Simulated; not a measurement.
**Geometry relaxation, with input and output: GdTaO4 (part 1 of 3)**

- system: GdTaO4 (12 atoms in the cell)
- method: DFT PBE+U, scalar-relativistic, plane waves, PAW, Ueff = 6 eV on Gd f, spin-polarised

The structure derives from an entry of the Crystallography Open Database. Figures and captions count atoms from 1; the log counts them from 0 in places.

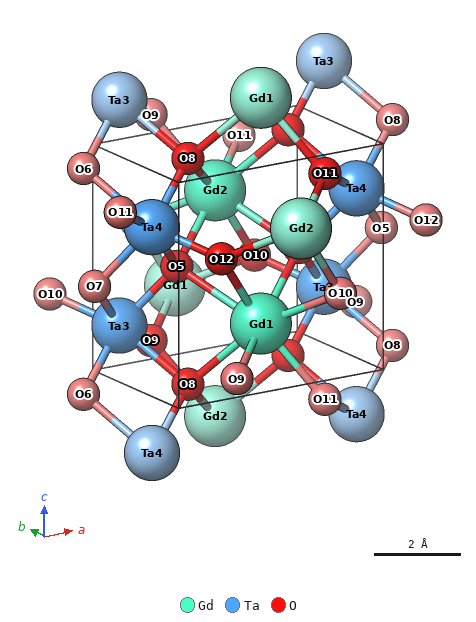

Fig. 1: The input geometry (ball-and-stick view of the cell of the calculation, seen slightly off an axis; neighbours outside the cell are drawn fainter; atoms are numbered from 1 in the order of the input). An atom can appear more than once, as a periodic image.

## Summary

| quantity | value |
| --- | --- |
| outcome | converged |
| space group (tolerance 0.01 Å) | P2/c (13) |
| electrons treated | 110 |
| free energy | −43086.9634 eV |
| Fermi energy | 12.139 eV |
| gap on the k-point mesh | 4.07 eV |
| net moment of the cell | 14.00 μB |
| integrated absolute moment | 14.18 μB |
| pressure | 0.01 GPa |
| final volume | 155.81 Å³ |
| largest force (length of the vector) at the end | 0.005 eV/Å |
| final cell | a = 5.204 Å, b = 5.589 Å, c = 5.394 Å, α = 90.00°, β = 83.30°, γ = 90.00° |
| hardware | 8 threads of Arm Neoverse V2, 24 GiB of memory available, shared host |
| wall time | 69 s (CPU time 8.7 min) |
| peak memory | 1.3 GiB |

## Remarks

The electronic state found may not be the lowest one. DFT+U on an f shell has many self-consistent states, and spin–orbit coupling is left out here.

## Input file
```yaml
crystal:
  lattice:
    - [5.1630513948, 0.0, 0.6029530482]
    - [0.0, 5.5882296165, 0.0]
    - [-0.0027319834, 0.0, 5.3936158413]
  atoms:
    - { symbol: Gd, position: [0.5, 0.2333695633, 0.25], spin: 7.56 }
    - { symbol: Gd, position: [0.5, 0.7666304367, 0.75], spin: 7.56 }
    - { symbol: Ta, position: [0.0, 0.6898399944, 0.25] }
    - { symbol: Ta, position: [0.0, 0.3101600056, 0.75] }
    - { symbol: O, position: [0.2279864952, 0.5646509071, 0.4940757503] }
    - { symbol: O, position: [0.7720135048, 0.5646509071, 0.0059242497] }
    - { symbol: O, position: [0.7720135048, 0.4353490929, 0.5059242497] }
    - { symbol: O, position: [0.2279864952, 0.4353490929, 0.9940757503] }
    - { symbol: O, position: [0.2472001763, 0.9093234801, 0.1046269057] }
    - { symbol: O, position: [0.7527998237, 0.9093234801, 0.3953730943] }
    - { symbol: O, position: [0.7527998237, 0.0906765199, 0.8953730943] }
    - { symbol: O, position: [0.2472001763, 0.0906765199, 0.6046269057] }
basis:
  ecutwfc: 420
kpoints:
  mp_grid: { grid: [4, 4, 4] }
hamiltonian:
  xc: pbe
  hubbard: { sites: [{ species: Gd, l: f, u_eff: 6.0 }] }
scf:
  occupations: { method: gaussian, width: 0.02 }
  lower_state_search: "off"
output:
  forces: true
  stress: true
  eigenvalues: true
  populations: true
  hubbard: { sites: [{ species: Gd, l: f }] }
  write_density: true
  write_potential: true
  elf: true
  volumetric_format: npy
magnetization:
  spin_polarized: true
relax:
  adjacent_minimum: "off"
  f_tol: 0.005
  max_steps: 80
  cell: { stress_tol: 0.05 }
```

Launch command:
```bash
dft run input.yaml --threads 8 --pin off --max-ram 14336MiB --backend cpu --events-out ev --progress --plain --runs-dir out
```

## What the program printed
```
Gd: projections on atomic orbitals take those of the free atom [Kr 4d10] 4f7 5s2 5p6 5d1 6s2, of charge +0.00 (hamiltonian.pseudopotentials.projection_atoms); the dataset's partial waves leave at most 2.5e-4 of an orbital's norm unspanned inside its sphere
Ta: projections on atomic orbitals take those of the free atom [Kr 4d10 4f14] 5s2 5p6 5d3 6s2, of charge +0.00 (hamiltonian.pseudopotentials.projection_atoms); the dataset's partial waves leave at most 6.0e-5 of an orbital's norm unspanned inside its sphere
O: projections on atomic orbitals take those of the free atom [He] 2s2 2p4, of charge +0.00 (hamiltonian.pseudopotentials.projection_atoms); the dataset's partial waves leave at most 1.9e-8 of an orbital's norm unspanned inside its sphere
Engine: dft, aarch64-unknown-linux-gnu
Pseudopotentials: kind: paw
Pseudopotential: Gd, paw, valence charge 18, recommended cutoff 420 eV (normal), Gd.paw
Pseudopotential: Ta, paw, valence charge 13, recommended cutoff 420 eV (normal), Ta.paw
Pseudopotential: O, paw, valence charge 6, recommended cutoff 420 eV (normal), O.paw
Functional definition: PBE
  parameter kappa = 0.804
  parameter beta = 0.06672455060314922
  exchange = pbe_x(kappa = kappa, mu = beta*pi^2/3)
  correlation = pbe_c(beta = beta)
Crystal: 12 atoms, lattice volume = 155.628 Å³
Basis set: ecut = 420 eV, 3029 PW (Γ), exchange–correlation on 72×80×80 points (8 copies of the dense FFT grid, shifted against one another)
Bands: 76, of which v1, the nominal top of the filled ones, is band 55 counted from 1 (54 counted from 0)
Symmetry: 4 space group operations
Space group: P2/c (ITA 13), of the structure as read, at distance tolerance 5.4e-5 Å
Magnetic group: BNS 13.65 (UNI 72), of the structure as read, at distance tolerance 5.4e-5 Å
k-points: 30 of 64
Non-local potential: Gd, projectors of the file, l = 0: 3, l = 1: 2, l = 2: 2, l = 3: 3
Non-local potential: Ta, projectors of the file, l = 0: 3, l = 1: 2, l = 2: 2, l = 3: 1
Non-local potential: O, projectors of the file, l = 0: 2, l = 1: 2, l = 2: 1
PAW form: soft (Blöchl's): semilocal exchange-correlation on the pseudo side does not see the compensation charge
PAW one-centre angular grid: Gd, 590 points (default); XC on 64 Gauss nodes
PAW one-centre angular grid: Ta, 590 points (default); XC on 64 Gauss nodes
PAW one-centre angular grid: O, 110 points (default); XC on 64 Gauss nodes
Initial density: superposition of atomic densities (chi_scale 0.1, normalization cell, long waves kept (reshape's long-wave potential 0.02 eV rms))
Starting moments: Σ|m| = 15.12 μB on 2 of 12 sites
Initial wavefunctions: pseudopotential atomic-orbital guess
Functional: x = pbe(κ = 0.804, μ = 0.2195149727645171), c = pbe(β = 0.06672455060314922)
SCF iter   1: F=—  HF=-43081.688726 eV  |F-HF|=—  |Δ(HF+E_count)|=         —  Δρ=1.65e-1 (↑1.64e-1 ↓1.65e-1)  dr2=9.48e0  dr2_m=3.72e1  M=14.000 μB ∫|m|=14.741 μB  β_m=1.00  ethr=3.10e-3  ⟨swp⟩=6.0  Hψ=17385  notcnv=0  defer=43
preconditioner: auto → Resta (q_TF=auto, 2.575 Å⁻¹)  ε∞=5.8  [insulator: Δε(μ)=1.910 eV  Ē_g=12.827 eV  σ=0.020 eV  W_gap=1.00  n_scr=42 (ndim 8)  ℏωp=28.2 eV  f_vac=0.000  D(μ)=0.00/eV (n_scr^D=0)  ε∞_Penn≈5.8]
spin=Collinear: Resta preconditioning applied to the charge; magnetization (m = ρ↑ − ρ↓) channel mixes plain (no charge-response kernel on spin).
SCF iter   2: F=—  HF=-43075.190066 eV  |F-HF|=—  |Δ(HF+E_count)|=    6.50e0  Δρ=2.90e-2 (↑2.90e-2 ↓2.70e-2)  dr2=4.06e0  dr2_m=3.62e-1  M=14.000 μB ∫|m|=14.271 μB  β_m=1.00  ethr=3.10e-3  ⟨swp⟩=2.9  Hψ=10803  notcnv=0  defer=535
SCF iter   3: F=—  HF=-43080.264537 eV  |F-HF|=—  |Δ(HF+E_count)|=    5.07e0  Δρ=1.04e-2 (↑1.04e-2 ↓9.48e-3)  dr2=5.02e-1  dr2_m=9.43e-3  M=14.000 μB ∫|m|=14.208 μB  β_m=1.00  ethr=3.10e-3  ⟨swp⟩=3.5  Hψ=12148  notcnv=0  defer=508
SCF iter   4: F=—  HF=-43083.810642 eV  |F-HF|=—  |Δ(HF+E_count)|=    3.55e0  Δρ=3.89e-3 (↑3.89e-3 ↓3.38e-3)  dr2=9.63e-2  dr2_m=1.82e-3  M=14.000 μB ∫|m|=14.187 μB  β_m=1.00  ethr=4.56e-4  ⟨swp⟩=3.1  Hψ=10023  notcnv=0  defer=476
SCF iter   5: F=—  HF=-43085.468408 eV  |F-HF|=—  |Δ(HF+E_count)|=    1.66e0  Δρ=2.84e-3 (↑2.84e-3 ↓2.48e-3)  dr2=4.61e-2  dr2_m=9.34e-4  M=14.000 μB ∫|m|=14.185 μB  β_m=0.30  ethr=8.75e-5  ⟨swp⟩=2.7  Hψ=8766  notcnv=0  defer=471
Mixer restart at iter 5: flushing history
spin-set hold released at iteration 5 (site moments contracting): the magnetisation degrees of freedom join the quasi-Newton model from the next iteration; the mixer history was flushed
SCF iter   6: F=—  HF=-43086.219045 eV  |F-HF|=—  |Δ(HF+E_count)|=   7.51e-1  Δρ=2.32e-3 (↑2.32e-3 ↓1.99e-3)  dr2=2.63e-2  dr2_m=1.74e-3  M=14.000 μB ∫|m|=14.182 μB  β_m=0.65  ethr=4.19e-5  ⟨swp⟩=2.6  Hψ=8550  notcnv=0  defer=471
SCF iter   7: F=—  HF=-43086.960489 eV  |F-HF|=—  |Δ(HF+E_count)|=   7.41e-1  Δρ=1.39e-3 (↑1.39e-3 ↓8.07e-4)  dr2=4.57e-3  dr2_m=9.99e-4  M=14.000 μB ∫|m|=14.178 μB  β_m=0.70  ethr=2.39e-5  ⟨swp⟩=3.9  Hψ=9599  notcnv=0  defer=471
SCF iter   8: F=—  HF=-43086.961733 eV  |F-HF|=—  |Δ(HF+E_count)|=   1.24e-3  Δρ=5.73e-4 (↑5.72e-4 ↓5.73e-4)  dr2=1.77e-3  dr2_m=8.18e-5  M=14.000 μB ∫|m|=14.179 μB  β_m=0.73  ethr=4.16e-6  ⟨swp⟩=2.5  Hψ=8007  notcnv=0  defer=471
SCF iter   9: F=—  HF=-43086.962292 eV  |F-HF|=—  |Δ(HF+E_count)|=   5.59e-4  Δρ=2.42e-4 (↑2.42e-4 ↓2.23e-4)  dr2=4.68e-4  dr2_m=1.37e-5  M=14.000 μB ∫|m|=14.180 μB  β_m=0.86  ethr=1.61e-6  ⟨swp⟩=2.1  Hψ=6894  notcnv=0  defer=473
SCF iter  10: F=—  HF=-43086.962652 eV  |F-HF|=—  |Δ(HF+E_count)|=   3.60e-4  Δρ=2.14e-4 (↑2.14e-4 ↓1.21e-4)  dr2=1.52e-4  dr2_m=1.65e-5  M=14.000 μB ∫|m|=14.180 μB  β_m=0.78  ethr=4.25e-7  ⟨swp⟩=2.1  Hψ=6575  notcnv=0  defer=473
SCF iter  11: F=—  HF=-43086.962752 eV  |F-HF|=—  |Δ(HF+E_count)|=   1.00e-4  Δρ=5.11e-5 (↑5.00e-5 ↓5.11e-5)  dr2=2.41e-5  dr2_m=2.70e-7  M=14.000 μB ∫|m|=14.180 μB  β_m=0.77  ethr=1.38e-7  ⟨swp⟩=2.2  Hψ=7262  notcnv=0  defer=473
SCF iter  12: F=—  HF=-43086.962782 eV  |F-HF|=—  |Δ(HF+E_count)|=   2.98e-5  Δρ=1.19e-5 (↑1.19e-5 ↓1.16e-5)  dr2=1.36e-6  dr2_m=6.02e-10  M=14.000 μB ∫|m|=14.180 μB  β_m=0.75  ethr=2.19e-8  ⟨swp⟩=2.0  Hψ=6699  notcnv=0  defer=473
SCF iter  13: F=—  HF=-43086.962783 eV  |F-HF|=—  |Δ(HF+E_count)|=   1.42e-6  Δρ=5.21e-6 (↑5.02e-6 ↓5.21e-6)  dr2=1.97e-7  dr2_m=1.06e-9  M=14.000 μB ∫|m|=14.180 μB  β_m=0.88  ethr=1.23e-9  ⟨swp⟩=2.0  Hψ=7021  notcnv=0  defer=473
SCF iter  14: F=-43086.962784 eV  HF=-43086.962784 eV  |F-HF|=8.21e-9  |Δ(HF+E_count)|=   2.25e-7  Δρ=1.12e-6 (↑1.08e-6 ↓1.12e-6)  dr2=1.28e-8  dr2_m=1.64e-11  M=14.000 μB ∫|m|=14.180 μB  ethr=9.09e-11  ⟨swp⟩=18.0  Hψ=34562  notcnv=0
SCF 1 converged in 14 iterations: F = -43086.962784 eV  dr2 = 1.28e-8
  greatest PAW one-centre occupation: 0.999 electrons in one spin orbital (limit 2), on the Ta atom at site 3 (counted from 0), in its partial waves of l = 0
relax step   1: F+E_penalty+E_count = -43086.96278365 eV  Δ(F+E_penalty+E_count) = +0.000e0 eV  max|allowed force component| = 4.640e-2 eV/Å  Δτ_max = 0.0000 Å  P = +0.136 GPa  Ω = 155.628 Å³  (14 SCF iters, dr2 threshold 1.00e-7 eV, accepted)
Crystal: 12 atoms, lattice volume = 155.827 Å³
Initial density: handed on by an earlier stage of this run
Starting moments: Σ|m| = 15.12 μB on 2 of 12 sites; this step starts from the density that it was given
Initial wavefunctions: those handed on with the density
iter 1 solved again at ethr=1.27e-7 eV; its pass at ethr=3.10e-3 eV (dr2=1.40e-4 eV) is discarded
SCF iter   1: F=—  HF=-43086.961973 eV  |F-HF|=—  |Δ(HF+E_count)|=         —  Δρ=6.68e-4 (↑5.78e-4 ↓6.68e-4)  dr2=1.30e-4  dr2_m=5.19e-4  M=14.000 μB ∫|m|=14.180 μB  β_m=0.30  ethr=1.27e-7  ⟨swp⟩=3.5  Hψ=20993  notcnv=0  defer=2
preconditioner: auto → Resta (q_TF=auto, 2.574 Å⁻¹)  ε∞=5.3  [insulator: Δε(μ)=4.065 eV  Ē_g=13.611 eV  σ=0.020 eV  W_gap=1.00  n_scr=44 (ndim 8)  ℏωp=28.2 eV  f_vac=0.038  D(μ)=0.00/eV (n_scr^D=0)  ε∞_Penn≈5.3]
spin=Collinear: Resta preconditioning applied to the charge; magnetization (m = ρ↑ − ρ↓) channel mixes plain (no charge-response kernel on spin).
SCF iter   2: F=—  HF=-43086.962057 eV  |F-HF|=—  |Δ(HF+E_count)|=   8.40e-5  Δρ=4.80e-4 (↑4.17e-4 ↓4.80e-4)  dr2=5.75e-5  dr2_m=2.72e-4  M=14.000 μB ∫|m|=14.180 μB  β_m=0.65  ethr=1.18e-7  ⟨swp⟩=2.2  Hψ=5845  notcnv=0  defer=1
SCF iter   3: F=—  HF=-43086.962167 eV  |F-HF|=—  |Δ(HF+E_count)|=   1.10e-4  Δρ=7.42e-5 (↑7.42e-5 ↓7.00e-5)  dr2=2.37e-5  dr2_m=1.07e-6  M=14.000 μB ∫|m|=14.180 μB  β_m=0.56  ethr=5.23e-8  ⟨swp⟩=2.0  Hψ=7747  notcnv=0
SCF iter   4: F=—  HF=-43086.962162 eV  |F-HF|=—  |Δ(HF+E_count)|=   4.35e-6  Δρ=1.27e-5 (↑1.24e-5 ↓1.27e-5)  dr2=1.04e-6  dr2_m=4.53e-8  M=14.000 μB ∫|m|=14.180 μB  β_m=0.78  ethr=2.15e-8  ⟨swp⟩=2.0  Hψ=6832  notcnv=0
SCF iter   5: F=-43086.962163 eV  HF=-43086.962163 eV  |F-HF|=4.27e-8  |Δ(HF+E_count)|=   3.27e-7  Δρ=4.18e-6 (↑4.18e-6 ↓3.96e-6)  dr2=1.34e-7  dr2_m=1.27e-9  M=14.000 μB ∫|m|=14.181 μB  ethr=2.89e-10  ⟨swp⟩=13.4  Hψ=35430  notcnv=0
SCF 2 converged in 5 iterations: F = -43086.962163 eV  dr2 = 1.34e-7
[... from here on the iterations of each SCF are left out, up to the last one ...]
relax step   2: F+E_penalty+E_count = -43086.96216280 eV  Δ(F+E_penalty+E_count) = +6.208e-4 eV  max|allowed force component| = 1.764e-2 eV/Å  Δτ_max = 0.0020 Å  P = -0.077 GPa  Ω = 155.827 Å³  energy of the carried Pulay correction = -7.685e-4 eV  (5 SCF iters, dr2 threshold 3.17e-7 eV, accepted)
Crystal: 12 atoms, lattice volume = 155.774 Å³
preconditioner: auto → Resta (q_TF=auto, 2.575 Å⁻¹)  ε∞=5.3  [insulator: Δε(μ)=4.066 eV  Ē_g=13.612 eV  σ=0.020 eV  W_gap=1.00  n_scr=44 (ndim 8)  ℏωp=28.2 eV  f_vac=0.038  D(μ)=0.00/eV (n_scr^D=0)  ε∞_Penn≈5.3]
spin=Collinear: Resta preconditioning applied to the charge; magnetization (m = ρ↑ − ρ↓) channel mixes plain (no charge-response kernel on spin).
SCF 3 converged in 4 iterations: F = -43086.962578 eV  dr2 = 1.10e-7
relax step   3: F+E_penalty+E_count = -43086.96257813 eV  Δ(F+E_penalty+E_count) = -4.153e-4 eV  max|allowed force component| = 1.222e-2 eV/Å  Δτ_max = 0.0009 Å  P = -0.026 GPa  Ω = 155.774 Å³  energy of the carried Pulay correction = -5.639e-4 eV  (4 SCF iters, dr2 threshold 1.92e-7 eV, accepted)
Crystal: 12 atoms, lattice volume = 155.805 Å³
spin=Collinear: Resta preconditioning applied to the charge; magnetization (m = ρ↑ − ρ↓) channel mixes plain (no charge-response kernel on spin).
SCF 4 converged in 7 iterations: F = -43086.962501 eV  dr2 = 1.13e-9
relax step   4: F+E_penalty+E_count = -43086.96250051 eV  Δ(F+E_penalty+E_count) = +7.763e-5 eV  max|allowed force component| = 1.281e-2 eV/Å  Δτ_max = 0.0020 Å  P = -0.025 GPa  Ω = 155.805 Å³  energy of the carried Pulay correction = -6.825e-4 eV  (7 SCF iters, dr2 threshold 1.16e-8 eV, accepted)
Crystal: 12 atoms, lattice volume = 155.776 Å³
preconditioner: auto → Resta (q_TF=auto, 2.575 Å⁻¹)  ε∞=5.3  [insulator: Δε(μ)=4.068 eV  Ē_g=13.613 eV  σ=0.020 eV  W_gap=1.00  n_scr=44 (ndim 8)  ℏωp=28.2 eV  f_vac=0.038  D(μ)=0.00/eV (n_scr^D=0)  ε∞_Penn≈5.3]
spin=Collinear: Resta preconditioning applied to the charge; magnetization (m = ρ↑ − ρ↓) channel mixes plain (no charge-response kernel on spin).
SCF 5 converged in 7 iterations: F = -43086.962692 eV  dr2 = 6.35e-10
relax step   5: F+E_penalty+E_count = -43086.96269186 eV  Δ(F+E_penalty+E_count) = -1.914e-4 eV  max|allowed force component| = 1.926e-3 eV/Å  Δτ_max = 0.0021 Å  P = +0.020 GPa  Ω = 155.776 Å³  energy of the carried Pulay correction = -5.708e-4 eV  (7 SCF iters, dr2 threshold 1.18e-8 eV, accepted)
Initial wavefunctions: pseudopotential atomic-orbital guess (no wavefunctions were taken with the density)
spin=Collinear: Resta preconditioning applied to the charge; magnetization (m = ρ↑ − ρ↓) channel mixes plain (no charge-response kernel on spin).
SCF 6 converged in 4 iterations: F = -43086.963350 eV  dr2 = 9.23e-11
relax step   6: F+E_penalty+E_count = -43086.96335046 eV  Δ(F+E_penalty+E_count) = -6.586e-4 eV  max|allowed force component| = 1.942e-3 eV/Å  Δτ_max = 0.0000 Å  P = +0.028 GPa  Ω = 155.776 Å³  stress off target by 6.21e-2 GPa  SCF on the basis re-selected at this cell (its energy is not comparable with the rows above)  (4 SCF iters)
basis re-selected at this cell: Δ(F+E_penalty+E_count) = -6.586e-4 eV, ΔP = +0.007 GPa vs the last step (what re-selecting the basis moved, of the pressure what is left beyond the Pulay correction that the steps carried, after the strain that the cell walked since its last selection, with what the two solves' SCF thresholds leave and, on support functions, any second-order correction that the steps lacked; it is no measure of the basis error at this ecutwfc). This SCF's stress stands 6.21e-2 GPa from its target on what of the cell is left free (relax.cell.stress_tol is 5.00e-2 GPa) and its largest allowed force component is 1.94e-3 eV/Å (relax.f_tol is 5.00e-3 eV/Å): not within both, so this SCF does not close the relaxation
```
